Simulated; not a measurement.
# PPPSb tetrahedron (SbP₃): a spread of methods and bases

How do the results and run time of PPPSb tetrahedron (SbP₃) respond when the settings are drawn wide?

Program: an electronic-structure code, Gaussian basis. Level of theory: the settings change from run to run. These are calculated values, not measurements.

2 further runs of the same task are left out: 2 set aside as unsound or not needed.

## (1) The geometry

An earlier PBE0-D4/def2-SVP relaxation fixed the geometry. Sb takes a core potential in def2 sets; no spin-orbit term is included.

4 atoms, charge 0, spin multiplicity 1.

Atoms are counted from 1 here; the program's logs count them from 0.

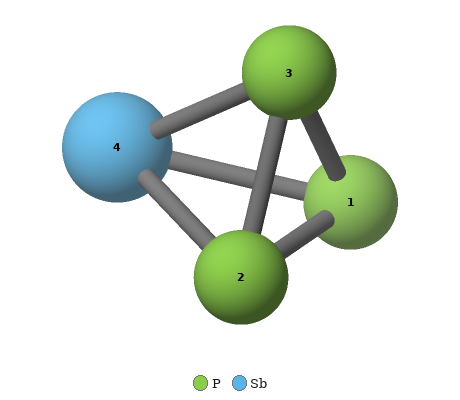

The structure; phosphorus green, antimony blue; atoms are numbered from 1 in the order of the file.

## (2) wB97M-V/def2-TZVP

Options: unrestricted orbitals, coordinates scaled by 1.25.

in.yaml reads:

```yaml
crystal:
  periodic: [false, false, false]
  atoms:
    - {symbol: P, position_ang: [-0.499981, -0.814436, -1.451998]}
    - {symbol: P, position_ang: [-1.050047, 1.376948, 0.151802]}
    - {symbol: P, position_ang: [-0.427670, -1.063691, 1.306685]}
    - {symbol: Sb, position_ang: [1.977697, 0.501179, -0.006489]}
basis:
  gaussian: {orbitals: def2-TZVP}
magnetization: {spin_polarized: true, initial_magnetization: 0}
hamiltonian: {xc: {name: wB97M-V}}
scf: {omitted_lower_state_checks: [starts]}
output: {forces: true}
```

Launch:

```sh
$ dft run in.yaml --threads 4 --pin off --events-out ev --progress --plain --max-ram 3916MiB
```

The log of the run, cut to the lines that bear on the results:

```text
Functional definition: wB97M-V
  name "wB97M-V"
  cite "Mardirossian & Head-Gordon, J. Chem. Phys. 144, 214110 (2016) doi:10.1063/1.4952647"
  cite "Becke, J. Chem. Phys. 107, 8554 (1997) doi:10.1063/1.475007"
  cite "Vydrov & Van Voorhis, J. Chem. Phys. 133, 244103 (2010) doi:10.1063/1.3521275"
  # Of w^i u^j: cxij and so on, Table III.
[...]
  gx(w, u) = 1 - cx + cx01*u + cx10*w
  gss(w, u) = css00 + css04*u^4 + css10*w + css20*w^2 + css43*w^4*u^3
  gos(w, u) = cos00 + cos10*w + (cos20 + cos21*u)*w^2 + (cos60 + cos61*u)*w^6
[...]
      + integral(e_c_pw_mod_opposite_spin*gos(b97_w_opposite, b97_u_opposite)) + vv10(b, c)
[...]
1231 factors; their error is unknown
216 factors; integrals over basis functions are off by at most 8.2e-5 eV
[...]
mean field -34397.99169573 eV, -1264.1028790219 hartree, gradient 1.8e-5 eV, S^2 0.727683; 3 other end points of the search recorded, 0 dependent functions left out
[...]
reference -34397.99173569 eV, -1264.1028804906 hartree; 34, 34 occupied and 127, 127 virtual orbitals, 1231 factors
Total energy: -34397.99173569 eV, -1264.1028804906 hartree
Atom 0 at    -0.499981    -0.814436    -1.451998 Å, force     0.859115     2.468185     4.753707 eV/Å
Atom 1 at    -1.050047     1.376948     0.151802 Å, force     2.658982    -4.702425    -0.494285 eV/Å
Atom 2 at    -0.427670    -1.063691     1.306685 Å, force     0.622637     3.283627    -4.273050 eV/Å
Atom 3 at     1.977697     0.501179    -0.006489 Å, force    -4.140734    -1.049387     0.013627 eV/Å
Dipole moment:     0.343560     0.087072    -0.001148 e Å
Checks for a lower state left out: starts
```

Wall time 2.1 min (4 threads of Intel Xeon at 2.50GHz, shared host); peak memory 1 GiB.

Largest force 5.425 eV/Å, dipole 1.70 D, ⟨S²⟩ 0.728. The spin excess of 0.73 shows a contaminated determinant.

## (3) RPBE/def2-TZVPP

This run has D4 dispersion.

in.yaml reads:

```yaml
crystal:
  periodic: [false, false, false]
  atoms:
    - {symbol: P, position_ang: [-0.399984, -0.651549, -1.161598]}
    - {symbol: P, position_ang: [-0.840037, 1.101559, 0.121441]}
    - {symbol: P, position_ang: [-0.342136, -0.850953, 1.045348]}
    - {symbol: Sb, position_ang: [1.582157, 0.400943, -0.005191]}
basis:
  gaussian: {orbitals: def2-TZVPP}
hamiltonian: {xc: {name: RPBE}, dispersion: d4}
scf: {omitted_lower_state_checks: [starts]}
output: {forces: true}
```

The command is unchanged.

The log of the run, cut to the lines that bear on the results:

```text
Functional definition: RPBE
  name "RPBE"
  cite "Hammer, Hansen & Nørskov, Phys. Rev. B 59, 7413 (1999) doi:10.1103/PhysRevB.59.7413"
  cite "Perdew, Burke & Ernzerhof, Phys. Rev. Lett. 77, 3865 (1996) doi:10.1103/PhysRevLett.77.3865"
[...]
1244 factors; their error is unknown
[...]
mean field -34406.15245651 eV, -1264.4027814490 hartree, gradient 3.4e-5 eV, S^2 0.000000; 0 other end points of the search recorded, 0 dependent functions left out
[...]
reference -34406.15249055 eV, -1264.4027826999 hartree; 34, 34 occupied and 142, 142 virtual orbitals, 1244 factors
Total energy: -34407.00097306 eV, -1264.4339638572 hartree
Atom 0 at    -0.399984    -0.651549    -1.161598 Å, force    -0.055220    -0.093953    -0.167045 eV/Å
Atom 1 at    -0.840037     1.101559     0.121441 Å, force    -0.118528     0.158763     0.018408 eV/Å
Atom 2 at    -0.342136    -0.850953     1.045348 Å, force    -0.047583    -0.121068     0.149489 eV/Å
Atom 3 at     1.582157     0.400943    -0.005191 Å, force     0.221331     0.056258    -0.000852 eV/Å
Dipole moment:     0.288327     0.073066    -0.000948 e Å
Checks for a lower state left out: starts
```

It took 4.8 s on 4 threads of Intel Xeon at 2.50GHz, shared host.

Largest force 0.228 eV/Å, dipole 1.43 D.

## (4) revPBE0/def2-mTZVPP

Options: coordinates scaled by 1.12, relativity set to scalar.

in.yaml reads:

```yaml
crystal:
  periodic: [false, false, false]
  atoms:
    - {symbol: P, position_ang: [-0.447983, -0.729735, -1.300990]}
    - {symbol: P, position_ang: [-0.940842, 1.233746, 0.136014]}
    - {symbol: P, position_ang: [-0.383192, -0.953067, 1.170790]}
    - {symbol: Sb, position_ang: [1.772016, 0.449056, -0.005814]}
basis:
  gaussian: {orbitals: def2-mTZVPP}
hamiltonian: {xc: {name: revPBE0}, pseudopotentials: {relativity: scalar}}
output: {forces: true}
```

Launched as before.

The log of the run, cut to the lines that bear on the results:

```text
Functional definition: revPBE0
  name "revPBE0"
  cite "Zhang & Yang, Phys. Rev. Lett. 80, 890 (1998) doi:10.1103/PhysRevLett.80.890"
  cite "Adamo & Barone, J. Chem. Phys. 110, 6158 (1999) doi:10.1063/1.478522"
  cite "Perdew, Burke & Ernzerhof, Phys. Rev. Lett. 77, 3865 (1996) doi:10.1103/PhysRevLett.77.3865"
[...]
1171 factors; integrals over basis functions are off by at most 2.3e-4 eV
[...]
mean field -34460.55142542 eV, -1266.4019066836 hartree, gradient 4.8e-5 eV, S^2 0.000000; 0 other end points of the search recorded, 0 dependent functions left out
[...]
reference -34460.55145802 eV, -1266.4019078814 hartree; 34, 34 occupied and 83, 83 virtual orbitals, 1171 factors
Total energy: -34460.55145802 eV, -1266.4019078814 hartree
Relativity: scalar
Atom 0 at    -0.447983    -0.729735    -1.300990 Å, force     0.901985     1.902411     3.535442 eV/Å
Atom 1 at    -0.940842     1.233746     0.136014 Å, force     2.240879    -3.431566    -0.368242 eV/Å
Atom 2 at    -0.383192    -0.953067     1.170790 Å, force     0.725742     2.509473    -3.179828 eV/Å
Atom 3 at     1.772016     0.449056    -0.005814 Å, force    -3.868606    -0.980319     0.012628 eV/Å
Dipole moment:     0.337176     0.085449    -0.001114 e Å
```

Run time: 6 s. Hardware: 4 threads of Intel Xeon at 2.50GHz, shared host.

Largest force 4.115 eV/Å, dipole 1.67 D.

## (5) The runs in one table

| level | charge | multiplicity | geometry | functions | energy (eV) | time |
| --- | --- | --- | --- | --- | --- | --- |
| wB97M-V/def2-TZVP | 0 | 1 | scaled | 161 | -34397.992 | 2.1 min |
| RPBE/def2-TZVPP | 0 | 1 | relaxed | 176 | -34407.001 | 4.8 s |
| revPBE0/def2-mTZVPP | 0 | 1 | scaled | 117 | -34460.551 | 6 s |

## (6) Summary of results

| quantity | value |
| --- | --- |
| runs | 3 |
| quickest | RPBE/def2-TZVPP, 4.8 s |
| slowest | wB97M-V/def2-TZVP, 2.1 min |

**Reading.** The runs differ in state or geometry as well as level, so their energies can't be set against each other. Run time spans a factor of 26, from RPBE/def2-TZVPP to wB97M-V/def2-TZVP. The jobs differ in tasks and options as well as level. At the PBE0-D4/def2-SVP geometry and in the same state, runs without warnings or point charges leave forces up to 0.23 eV/Å (RPBE/def2-TZVPP), against 5.4 eV/Å where the atoms were moved.
